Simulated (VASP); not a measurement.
# Spin-resolved density of states of FeO

Wuestite (FeO) (space group Fm3̄m, No. 225), a = 4.267 Å. An r²SCAN calculation by VASP (16 × 16 × 16 k-points). Moments: Fe 3.7 μB and O 0.3 μB, all in one direction. Other orders can lie lower. Projections count the spheres around the atoms.

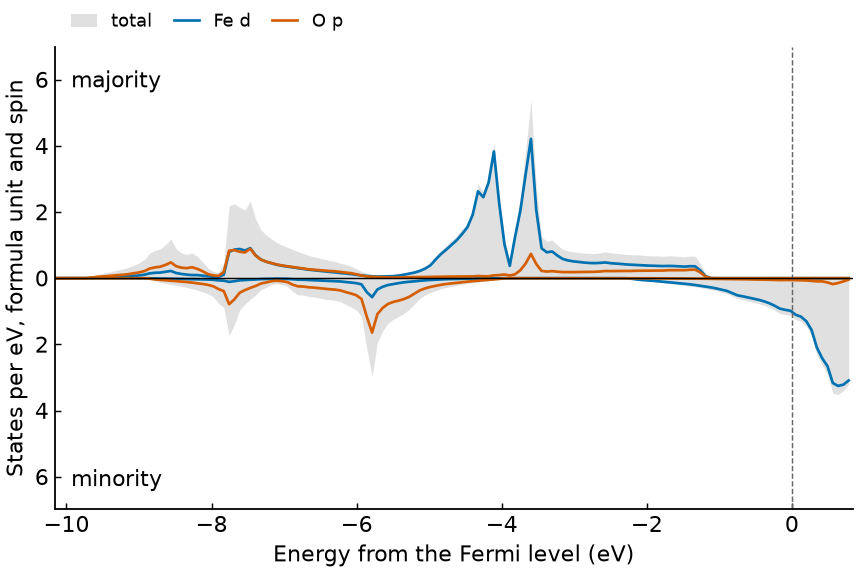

Filled majority states outnumber filled minority ones by 4.00 per formula unit: that is the net spin moment in μB. At the Fermi level the two spins have 0 (majority) and 1.2 (minority) states per eV and formula unit. Minority states prevail there. Counted by oxidation states the compound could be an insulator: the functional, the spins all set parallel and the symmetry of the cell can each close such a gap in a calculation.

The cell's volume is 4 % below the measured one.

Run time: 68 s on 4 MPI ranks of Intel Xeon 6975P-C (Granite Rapids), shared host (VASP, SCF and DOS, r2SCAN, spin-polarised, FeO, 2 atoms, k-mesh 16×16×16, cutoff 520 eV).
